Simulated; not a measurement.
# The complex V_S-Sb_Al in SrAl2S4 (Cccm) at charge 0

Aim: the structure, spin and electronic states of V_S-Sb_Al in SrAl2S4 (Cccm) with charge 0. The model is a cell of 56 host atoms with 1 site emptied and Sb put on another atom's site.

Main program and level: unnamed code; plane-wave PAW DFT, PBEsol; relaxation and single points of a defect supercell.

**1. Starting point**

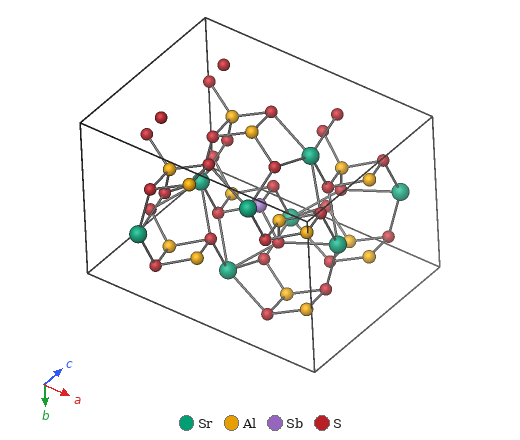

The cell as given, from a free direction (strontium teal, aluminium orange, antimony purple, sulfur red). Bonds to atoms that aren't drawn are left out.

The cell holds 55 atoms: 8 Sr, 15 Al, 1 Sb and 31 S. Cell: a = 14.695 Å, b = 11.978 Å, c = 11.937 Å, α = 75.8°, β = 52.2°, γ = 52.0°. It derives from SrAl2S4 (space group Cccm). Nearest the centre at fractional (0.400, 0.519, 0.855): Sb14 at 1.12 Å, Al12 at 2.37 Å, S48 at 2.66 Å, S30 at 2.88 Å, S25 at 2.97 Å, Sr6 at 3.27 Å, S49 at 3.46 Å, S32 at 3.62 Å.

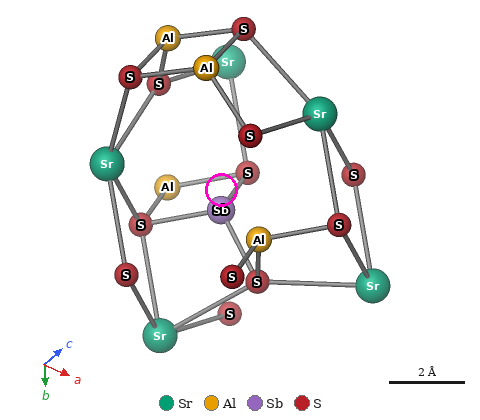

The atoms within 5 Å of the centre. A ring marks the centre wherever it is empty.

Screening for the image-charge correction: ε∞ = (5.15, 4.65, 4.64), ε0 = (9.32, 8.46, 7.92), computed on the host (DFPT, PBEsol).

The cell's shortest repeat is 11.8 Å.

The total moment is held at 2 μB.

**2. Geometry, PBEsol**

The atoms start from small random displacements. Forces are taken at one point at (¼, ¼, ¼). The moment is locked at 2 μB to get this spin state; other moments, where tried, are runs of their own.

q0_M2.relax/input.yaml

```yaml
crystal:
  lattice:
    - [0.0, 10.36681651, 10.41477529]
    - [5.9170856, 0.0, 10.41477529]
    - [5.9170856, 10.36681651, 0.0]
  atoms:
    - { symbol: Sr, position: [0.375, 0.875, 0.125] }
    - { symbol: Sr, position: [0.375, 0.875, 0.625] }
    - { symbol: Sr, position: [0.875, 0.375, 0.125] }
    - { symbol: Sr, position: [0.875, 0.375, 0.625] }
    - { symbol: Sr, position: [0.125, 0.625, 0.375] }
    - { symbol: Sr, position: [0.125, 0.625, 0.875] }
    - { symbol: Sr, position: [0.625, 0.125, 0.375] }
    - { symbol: Sr, position: [0.625, 0.125, 0.875] }
    - { symbol: Al, position: [0.11860937, 0.88139063, 0.11981371] }
    - { symbol: Al, position: [0.11860937, 0.88139063, 0.61981371] }
    - { symbol: Al, position: [0.61860937, 0.38139063, 0.11981371] }
    - { symbol: Al, position: [0.61860937, 0.38139063, 0.61981371] }
    - { symbol: Al, position: [0.38139063, 0.61860937, 0.38018629] }
    - { symbol: Sb, position: [0.38139063, 0.61860937, 0.88018629] }
    - { symbol: Al, position: [0.88139063, 0.11860937, 0.38018629] }
    - { symbol: Al, position: [0.88139063, 0.11860937, 0.88018629] }
    - { symbol: Al, position: [0.36981371, 0.13018629, 0.36860937] }
    - { symbol: Al, position: [0.36981371, 0.13018629, 0.86860937] }
    - { symbol: Al, position: [0.86981371, 0.63018629, 0.36860937] }
    - { symbol: Al, position: [0.86981371, 0.63018629, 0.86860937] }
    - { symbol: Al, position: [0.13018629, 0.36981371, 0.13139063] }
    - { symbol: Al, position: [0.13018629, 0.36981371, 0.63139063] }
    - { symbol: Al, position: [0.63018629, 0.86981371, 0.13139063] }
    - { symbol: Al, position: [0.63018629, 0.86981371, 0.63139063] }
    - { symbol: S, position: [0.32363617, 0.67636383, 0.09106716] }
    - { symbol: S, position: [0.32363617, 0.67636383, 0.59106716] }
    - { symbol: S, position: [0.82363617, 0.17636383, 0.09106716] }
    - { symbol: S, position: [0.82363617, 0.17636383, 0.59106716] }
    - { symbol: S, position: [0.17636383, 0.82363617, 0.40893284] }
    - { symbol: S, position: [0.17636383, 0.82363617, 0.90893284] }
    - { symbol: S, position: [0.67636383, 0.32363617, 0.40893284] }
    - { symbol: S, position: [0.67636383, 0.32363617, 0.90893284] }
    - { symbol: S, position: [0.34106716, 0.15893284, 0.07363617] }
    - { symbol: S, position: [0.34106716, 0.15893284, 0.57363617] }
    - { symbol: S, position: [0.84106716, 0.65893284, 0.07363617] }
    - { symbol: S, position: [0.84106716, 0.65893284, 0.57363617] }
    - { symbol: S, position: [0.15893284, 0.34106716, 0.42636383] }
    - { symbol: S, position: [0.15893284, 0.34106716, 0.92636383] }
    - { symbol: S, position: [0.65893284, 0.84106716, 0.42636383] }
    - { symbol: S, position: [0.65893284, 0.84106716, 0.92636383] }
    - { symbol: S, position: [0.41743095, 0.91743095, 0.33256905] }
    - { symbol: S, position: [0.41743095, 0.91743095, 0.83256905] }
    - { symbol: S, position: [0.91743095, 0.41743095, 0.33256905] }
    - { symbol: S, position: [0.91743095, 0.41743095, 0.83256905] }
    - { symbol: S, position: [0.08256905, 0.08256905, 0.16743095] }
    - { symbol: S, position: [0.08256905, 0.08256905, 0.66743095] }
    - { symbol: S, position: [0.58256905, 0.58256905, 0.16743095] }
    - { symbol: S, position: [0.58256905, 0.58256905, 0.66743095] }
    - { symbol: S, position: [0.08256905, 0.58256905, 0.16743095] }
    - { symbol: S, position: [0.08256905, 0.58256905, 0.66743095] }
    - { symbol: S, position: [0.58256905, 0.08256905, 0.16743095] }
    - { symbol: S, position: [0.58256905, 0.08256905, 0.66743095] }
    - { symbol: S, position: [0.41743095, 0.41743095, 0.33256905] }
    - { symbol: S, position: [0.91743095, 0.91743095, 0.33256905] }
    - { symbol: S, position: [0.91743095, 0.91743095, 0.83256905] }
  host:
    repeats: [1, 1, 1]
    atoms:
      - { symbol: Sr, position: [0.375, 0.875, 0.125] }
      - { symbol: Sr, position: [0.375, 0.875, 0.625] }
      # ... 54 more atoms of the perfect host
basis:
  ecutwfc: 420
  xc_grid: 2
hamiltonian:
  xc: pbesol
kpoints:
  mp_grid: { grid: [1, 1, 1], shift: [0.25, 0.25, 0.25] }
magnetization:
  spin_polarized: true
  initial_magnetization: 2
  spin_locking: { lock_magnetization: hard }
scf:
  occupations: { method: fixed }
  max_iter: 80
output:
  forces: true
  charged_corrections:
    epsilon: [5.15, 4.65, 4.64]
    static_epsilon: [9.32, 8.46, 7.92]
    defect_position: [0.40014, 0.519295, 0.855177]
relax:
  f_tol: 0.03
  max_steps: 80
  random_displacement: { seed: 7952 }
checkpoint:
  write: "../q0_M2.relax.run"
  compress: false
  write_wavefunctions: true
  write_every: 100000
```

On the command line:

```sh
$ dft run input.yaml --threads 4 --pin off --max-ram 6594MiB --backend cpu --events-out ev --progress --plain --runs-dir out
```

Numbers of over 12 decimals in the logs are rounded to 6 here.

The log of the run:

```text
[... repeated set-up lines and file paths are left out, and long positions are rounded to six places ...]
Engine: dft, aarch64-unknown-linux-gnu
Pseudopotentials: kind: paw
Pseudopotential: Sr, paw, valence charge 10, recommended cutoff 420 eV (normal), Sr.paw
Pseudopotential: Al, paw, valence charge 3, recommended cutoff 420 eV (normal), Al.paw
Pseudopotential: Sb, paw, valence charge 15, recommended cutoff 420 eV (normal), Sb.paw
Pseudopotential: S, paw, valence charge 6, recommended cutoff 420 eV (normal), S.paw
Functional definition: PBEsol
  exchange = pbesol_x
  correlation = pbesol_c
Crystal: 55 atoms, lattice volume = 1277.713 Å³
Basis set: ecut = 420 eV, 24919 PW (Γ), exchange–correlation on 200×162×160 points (8 copies of the dense FFT grid, shifted against one another)
Bands: 219, of which v1, the nominal top of the filled ones, is band 163 counted from 1 (162 counted from 0)
Symmetry: 1 space group operations
k-points: 1
Non-local potential: Sr, projectors of the file, l = 0: 3, l = 1: 2, l = 2: 2
Non-local potential: Al, projectors of the file, l = 0: 2, l = 1: 2, l = 2: 1
Non-local potential: Sb, projectors of the file, l = 0: 2, l = 1: 2, l = 2: 2, l = 3: 2
Non-local potential: S, projectors of the file, l = 0: 2, l = 1: 2, l = 2: 2
PAW form: soft (Blöchl's): semilocal exchange-correlation on the pseudo side does not see the compensation charge
PAW frozen core: Sr, regenerated for the run's functional, and the local potential with it (the file was generated under x = pbe(κ = 0.804, μ = 0.219515), c = pbe(β = 0.066725))
PAW frozen core: Al, regenerated for the run's functional, and the local potential with it (the file was generated under x = pbe(κ = 0.804, μ = 0.219515), c = pbe(β = 0.066725))
PAW frozen core: Sb, regenerated for the run's functional, and the local potential with it (the file was generated under x = pbe(κ = 0.804, μ = 0.219515), c = pbe(β = 0.066725))
PAW frozen core: S, regenerated for the run's functional, and the local potential with it (the file was generated under x = pbe(κ = 0.804, μ = 0.219515), c = pbe(β = 0.066725))
PAW one-centre angular grid: Sr, 110 points (default); XC on 64 Gauss nodes
PAW one-centre angular grid: Al, 110 points (default); XC on 64 Gauss nodes
PAW one-centre angular grid: Sb, 590 points (default); XC on 64 Gauss nodes
PAW one-centre angular grid: S, 110 points (default); XC on 64 Gauss nodes
Initial density: superposition of atomic densities (chi_scale 0.1, normalization cell, long waves kept (reshape's long-wave potential 0.08 eV rms))
Starting moments: Σ|m| = 2 μB on 55 of 55 sites
Initial wavefunctions: pseudopotential atomic-orbital guess
Functional: x = pbesol(κ = 0.804, μ = 0.123457), c = pbesol(β = 0.046)
SCF iter   1: F=—  HF=-69730.408334 eV  |F-HF|=—  |Δ(HF+E_count)|=         —  Δρ=1.89e-2 (↑1.82e-2 ↓1.89e-2)  dr2=3.15e1  dr2_m=5.32e-2  M=2.000 μB ∫|m|=2.005 μB  β_m=0.30  ethr=3.10e-3  ⟨swp⟩=9.0  Hψ=1576  notcnv=0  defer=106
preconditioner: auto → Resta (q_TF=auto, 2.173 Å⁻¹)  ε∞=3.9  [insulator: Δε(μ)=0.102 eV  Ē_g=9.605 eV  n_scr=192 (ndim 8)  ℏωp=16.5 eV  f_vac=0.000  ε∞_Penn≈3.9]
spin=Collinear: Resta preconditioning applied to the charge; magnetization (m = ρ↑ − ρ↓) channel mixes plain (no charge-response kernel on spin).
SCF iter   2: F=—  HF=-69724.536512 eV  |F-HF|=—  |Δ(HF+E_count)|=    5.87e0  Δρ=1.34e-2 (↑1.28e-2 ↓1.34e-2)  dr2=1.53e1  dr2_m=4.22e-2  M=2.000 μB ∫|m|=2.007 μB  β_m=0.64  ethr=3.10e-3  ⟨swp⟩=5.0  Hψ=778  notcnv=0  defer=108
SCF iter   3: F=—  HF=-69719.078683 eV  |F-HF|=—  |Δ(HF+E_count)|=    5.46e0  Δρ=2.60e-3 (↑2.60e-3 ↓2.50e-3)  dr2=5.14e-1  dr2_m=2.35e-3  M=2.000 μB ∫|m|=2.050 μB  β_m=0.71  ethr=3.10e-3  ⟨swp⟩=5.0  Hψ=691  notcnv=0  defer=106
SCF iter   4: F=—  HF=-69719.068693 eV  |F-HF|=—  |Δ(HF+E_count)|=   9.99e-3  Δρ=1.02e-3 (↑1.02e-3 ↓9.47e-4)  dr2=6.31e-2  dr2_m=5.52e-4  M=2.000 μB ∫|m|=2.060 μB  β_m=0.83  ethr=1.58e-4  ⟨swp⟩=5.0  Hψ=663  notcnv=0  defer=108
SCF iter   5: F=—  HF=-69719.095068 eV  |F-HF|=—  |Δ(HF+E_count)|=   2.64e-2  Δρ=2.48e-4 (↑2.48e-4 ↓2.36e-4)  dr2=7.63e-3  dr2_m=1.70e-5  M=2.000 μB ∫|m|=2.058 μB  β_m=0.90  ethr=1.94e-5  ⟨swp⟩=5.0  Hψ=649  notcnv=0  defer=108
SCF iter   6: F=—  HF=-69719.103503 eV  |F-HF|=—  |Δ(HF+E_count)|=   8.43e-3  Δρ=1.20e-4 (↑1.20e-4 ↓1.08e-4)  dr2=1.95e-3  dr2_m=4.73e-6  M=2.000 μB ∫|m|=2.059 μB  β_m=0.95  ethr=2.34e-6  ⟨swp⟩=3.5  Hψ=637  notcnv=0  defer=108
SCF iter   7: F=—  HF=-69719.106063 eV  |F-HF|=—  |Δ(HF+E_count)|=   2.56e-3  Δρ=5.02e-5 (↑5.02e-5 ↓4.85e-5)  dr2=3.61e-4  dr2_m=6.17e-7  M=2.000 μB ∫|m|=2.059 μB  β_m=0.94  ethr=5.97e-7  ⟨swp⟩=3.5  Hψ=622  notcnv=0  defer=108
SCF iter   8: F=—  HF=-69719.106472 eV  |F-HF|=—  |Δ(HF+E_count)|=   4.10e-4  Δρ=1.73e-5 (↑1.73e-5 ↓1.52e-5)  dr2=2.97e-5  dr2_m=1.57e-7  M=2.000 μB ∫|m|=2.059 μB  β_m=0.97  ethr=1.11e-7  ⟨swp⟩=2.5  Hψ=650  notcnv=0  defer=108
SCF iter   9: F=-69719.106521 eV  HF=-69719.106521 eV  |F-HF|=5.59e-7  |Δ(HF+E_count)|=   4.85e-5  Δρ=5.91e-6 (↑5.91e-6 ↓5.80e-6)  dr2=3.60e-6  dr2_m=1.12e-8  M=2.000 μB ∫|m|=2.059 μB  ethr=6.90e-9  ⟨swp⟩=5.0  Hψ=1291  notcnv=0
SCF 1 converged in 9 iterations: F = -69719.106521 eV  dr2 = 3.60e-6
  greatest PAW one-centre occupation: 0.998 electrons in one spin orbital (limit 2), on the Sb atom at site 13 (counted from 0), in its partial waves of l = 2
relax step   1: F+E_penalty+E_count = -69719.10652137 eV  Δ(F+E_penalty+E_count) = +0.000e0 eV  max|allowed force component| = 3.090e0 eV/Å  Δτ_max = 0.0000 Å  (9 SCF iters, dr2 threshold 2.25e-5 eV, accepted)
[... the SCF cycles and remarks between the steps are left out from here to the last step ...]
relax step   2: F+E_penalty+E_count = -69721.22740223 eV  Δ(F+E_penalty+E_count) = -2.121e0 eV  max|allowed force component| = 1.723e0 eV/Å  Δτ_max = 0.1948 Å  (7 SCF iters, dr2 threshold 1.00e-4 eV, accepted)
relax step   3: F+E_penalty+E_count = -69721.84698229 eV  Δ(F+E_penalty+E_count) = -6.196e-1 eV  max|allowed force component| = 9.088e-1 eV/Å  Δτ_max = 0.1949 Å  (6 SCF iters, dr2 threshold 1.00e-4 eV, accepted)
relax step   4: F+E_penalty+E_count = -69722.13447427 eV  Δ(F+E_penalty+E_count) = -2.875e-1 eV  max|allowed force component| = 5.426e-1 eV/Å  Δτ_max = 0.1947 Å  (6 SCF iters, dr2 threshold 1.00e-4 eV, accepted)
relax step   5: F+E_penalty+E_count = -69722.29086645 eV  Δ(F+E_penalty+E_count) = -1.564e-1 eV  max|allowed force component| = 2.657e-1 eV/Å  Δτ_max = 0.2000 Å  (5 SCF iters, dr2 threshold 8.20e-5 eV, accepted)
relax step   6: F+E_penalty+E_count = -69722.37053297 eV  Δ(F+E_penalty+E_count) = -7.967e-2 eV  max|allowed force component| = 1.897e-1 eV/Å  Δτ_max = 0.1945 Å  (6 SCF iters, dr2 threshold 1.69e-5 eV, accepted)
relax step   7: F+E_penalty+E_count = -69722.38266084 eV  Δ(F+E_penalty+E_count) = -1.213e-2 eV  max|allowed force component| = 2.470e-1 eV/Å  Δτ_max = 0.1466 Å  (7 SCF iters, dr2 threshold 8.63e-6 eV, accepted)
relax step   8: F+E_penalty+E_count = -69722.39985565 eV  Δ(F+E_penalty+E_count) = -1.719e-2 eV  max|allowed force component| = 9.811e-2 eV/Å  Δτ_max = 0.0956 Å  (6 SCF iters, dr2 threshold 3.11e-5 eV, accepted)
relax step   9: F+E_penalty+E_count = -69722.40626623 eV  Δ(F+E_penalty+E_count) = -6.411e-3 eV  max|allowed force component| = 3.440e-2 eV/Å  Δτ_max = 0.0311 Å  (6 SCF iters, dr2 threshold 1.52e-6 eV, accepted)
SCF iter   1: F=—  HF=-69722.406826 eV  |F-HF|=—  |Δ(HF+E_count)|=         —  Δρ=1.57e-4 (↑1.50e-4 ↓1.57e-4)  dr2=1.36e-3  dr2_m=2.01e-5  M=2.000 μB ∫|m|=2.068 μB  β_m=0.30  ethr=4.54e-6  ⟨swp⟩=6.0  Hψ=818  notcnv=0  defer=108
SCF iter   2: F=—  HF=-69722.406701 eV  |F-HF|=—  |Δ(HF+E_count)|=   1.25e-4  Δρ=1.12e-4 (↑1.07e-4 ↓1.12e-4)  dr2=6.39e-4  dr2_m=1.09e-5  M=2.000 μB ∫|m|=2.068 μB  β_m=0.63  ethr=4.18e-7  ⟨swp⟩=2.0  Hψ=735  notcnv=0  defer=108
SCF iter   3: F=—  HF=-69722.406566 eV  |F-HF|=—  |Δ(HF+E_count)|=   1.36e-4  Δρ=2.07e-5 (↑2.07e-5 ↓2.03e-5)  dr2=1.87e-5  dr2_m=2.36e-7  M=2.000 μB ∫|m|=2.068 μB  β_m=0.66  ethr=1.96e-7  ⟨swp⟩=2.0  Hψ=642  notcnv=0  defer=107
SCF iter   4: F=—  HF=-69722.407618 eV  |F-HF|=—  |Δ(HF+E_count)|=   1.05e-3  Δρ=6.90e-6 (↑6.90e-6 ↓6.88e-6)  dr2=2.40e-6  dr2_m=3.45e-8  M=2.000 μB ∫|m|=2.068 μB  β_m=0.78  ethr=5.73e-9  ⟨swp⟩=2.0  Hψ=642  notcnv=0  defer=96
SCF iter   5: F=—  HF=-69722.407620 eV  |F-HF|=—  |Δ(HF+E_count)|=   1.07e-6  Δρ=1.87e-6 (↑1.83e-6 ↓1.87e-6)  dr2=3.50e-7  dr2_m=9.61e-10  M=2.000 μB ∫|m|=2.068 μB  β_m=0.79  ethr=7.35e-10  ⟨swp⟩=2.0  Hψ=659  notcnv=0  defer=96
iter 6 did not close the SCF: its close was put off for a magnetic moment that had not settled (scf_convergence_deferred on its scf_iter line)
SCF iter   6: F=-69722.407620 eV  HF=-69722.407620 eV  |F-HF|=7.51e-8  |Δ(HF+E_count)|=   1.19e-7  Δρ=7.82e-7 (↑7.53e-7 ↓7.82e-7)  dr2=6.08e-8  dr2_m=4.20e-10  M=2.000 μB ∫|m|=2.068 μB  β_m=0.89  ethr=3.07e-11  ⟨swp⟩=4.5  Hψ=1289  notcnv=0
SCF iter   7: F=-69722.407620 eV  HF=-69722.407620 eV  |F-HF|=1.35e-8  |Δ(HF+E_count)|=   8.77e-8  Δρ=2.94e-7 (↑2.84e-7 ↓2.94e-7)  dr2=9.20e-9  dr2_m=2.18e-11  M=2.000 μB ∫|m|=2.068 μB  ethr=1.87e-11  ⟨swp⟩=2.0  Hψ=1244  notcnv=0
SCF 10 converged in 7 iterations: F = -69722.407620 eV  dr2 = 9.20e-9
relax step  10: F+E_penalty+E_count = -69722.40761974 eV  Δ(F+E_penalty+E_count) = -1.354e-3 eV  max|allowed force component| = 1.025e-2 eV/Å  Δτ_max = 0.0104 Å  (7 SCF iters, accepted)
NSCF: frozen V_eff on 1 k-points
the band table was solved once a step of the walk had ended and its energy, with any forces and stress, was formed, with the checks that follow a solve (2414 applications of the Hamiltonian). They found nothing against the state; [...]
SCF converged after 7 iterations
Stability checked in part: among states of this total moment the steps that led to this state did not find it unstable. No probe was made; neither looks for a lower state of another moment (fixed_total_moment; see scf.lower_state_search)
Magnetization: 2.0000 μB (164.0000 up, 162.0000 down)
Absolute magnetization: 2.0719 μB (∫|ρ↑−ρ↓|, with the PAW one-centre terms)
Spin contamination: 0.0040 ħ² per cell (⟨S²⟩ above its minimum at these occupations)
Per-site moments (μB) at R_I (Å): [(0.00736061, 1.258050), (0.0029196, 1.234972), (0.00247168, 1.261792), [... 52 left out ...]
Free energy (F): -69722.407620 eV
Harris-Foulkes:  -69722.407620 eV  (|F-HF|=1.35e-8)
Internal energy: -69722.407620 eV  (E = F + TS)
E sigma→0 (E₀):  -69722.407620 eV
Fermi energy:    6.211707 (↑ 6.211707, ↓ 4.547793) eV
--- Per-component energies (eV) ---
  E_band       = -1198.579703
  E_kinetic    = 5857.081391
  E_local      = -12356.699985  (includes V_loc(G=0)·N_el)
  E_nonlocal   = 3028.493704
  E_hartree    = 3934.784858
  E_xc         = -5100.968858
  E_vxc        = -4559.802361  (∫ρ·V_xc dr)
  E_paw        = -50587.860064  (= ΣΔE_a)
  E_vpaw       = -1037.222379  (= ΣTr[D̂ρ^β])
  E_aug_tail   = -0.000001  (compensation charges beyond the density's cutoff)
  E_ewald      = -14500.852815
  E_core_change = 3.614150  (= ΣΔE_core)
  E_smearing   = -0.000000  (= −TS)
  E_closure    = 0.000000  (closes the sum)
  Σ components = -69722.407620   (vs F -69722.407620, Δ=0.00e0)
--- Forces (eV/Å), atoms counted from 1 ---
  atom   1  Sr    -0.00160362     0.00204231     0.00136476
  atom   2  Sr    -0.00163665    -0.00064024     0.00332942
  [... 3 atoms left out ...]
  atom   6  Sr    -0.00285091    -0.00116316    -0.00129255
  [... 1 atom left out ...]
  atom   8  Sr     0.00035882    -0.00165732     0.00061829
  [... 3 atoms left out ...]
  atom  12  Al     0.00037484     0.00041063    -0.00324503
  [... 1 atom left out ...]
  atom  14  Sb    -0.01025132     0.00405163    -0.00773065
  [... 10 atoms left out ...]
  atom  25  S      0.00186016     0.00287457     0.00131309
  atom  26  S     -0.00475968    -0.00464629     0.00071461
  [... 3 atoms left out ...]
  atom  30  S      0.00508629    -0.00281057     0.00309457
  [... 1 atom left out ...]
  atom  32  S      0.00357776    -0.00096358    -0.00113741
  [... 15 atoms left out ...]
  atom  48  S     -0.00102998     0.00141206     0.00278302
  atom  49  S     -0.00094032     0.00069817     0.00314346
  [... 6 atoms left out ...]
  max |Σ_I F_I| component: 3.23e-5 eV/Å
--- Band table (eV) ---
  k-point 0 ↑: bands = ["-29.1813", "-29.0757", "-29.0524", "-29.0339", [... 211 left out ...] "10.6441", "10.6857", "10.7787", "10.8308"]
  k-point 0 ↓: bands = ["-29.1728", "-29.0740", "-29.0510", "-29.0337", [... 211 left out ...] "10.6755", "10.7146", "10.8123", "10.8560"]
--- Relaxed structure (10 steps of the walk, 10 accepted, 0 SCFs on fresh bases) ---
  F+E_penalty+E_count = -69722.40761974 eV   max|allowed force component| = 1.025e-2 eV/Å
  atoms:
    - { symbol: Sr, position: [0.373743, 0.876521, 0.124341] }
    - { symbol: Sr, position: [0.368475, 0.873538, 0.637231] }
    [... 3 atoms left out ...]
    - { symbol: Sr, position: [0.109471, 0.645044, 0.882077] }
    [... 1 atom left out ...]
    - { symbol: Sr, position: [0.632828, 0.121361, 0.871658] }
    [... 3 atoms left out ...]
    - { symbol: Al, position: [0.633291, 0.373837, 0.606177] }
    [... 1 atom left out ...]
    - { symbol: Sb, position: [0.390215, 0.532931, 0.890941] }
    [... 10 atoms left out ...]
    - { symbol: S, position: [0.316262, 0.683766, 0.095815] }
    - { symbol: S, position: [0.323930, 0.674273, 0.591288] }
    [... 3 atoms left out ...]
    - { symbol: S, position: [0.155226, 0.842004, 0.911532] }
    [... 1 atom left out ...]
    - { symbol: S, position: [0.682399, 0.319244, 0.906781] }
    [... 15 atoms left out ...]
    - { symbol: S, position: [0.571281, 0.576487, 0.687982] }
    - { symbol: S, position: [0.085970, 0.582403, 0.165097] }
    [... 6 atoms left out ...]
```

The job ended after 3.5 min (4 threads of Arm Neoverse V2, shared host; peak memory 3.2 GiB).

(Continued in part 2 of 2.)

[Logs are printed without paths, hosts, clocks, repeated set-up lines and the standing remarks that a program may print on its own settings, such as how far it seeks lower states.]

[Hosts, paths, dates, database ids (printed as entryN), source tags and the programs' standing remarks are cut or masked in the printed files.]

[A defect's name tells the site on which it was built; relaxed atoms can leave that site.]

[For some hosts the program warned that the k-mesh of the response run may be too coarse for force constants and the static dielectric constant; such warnings are not shown here.]
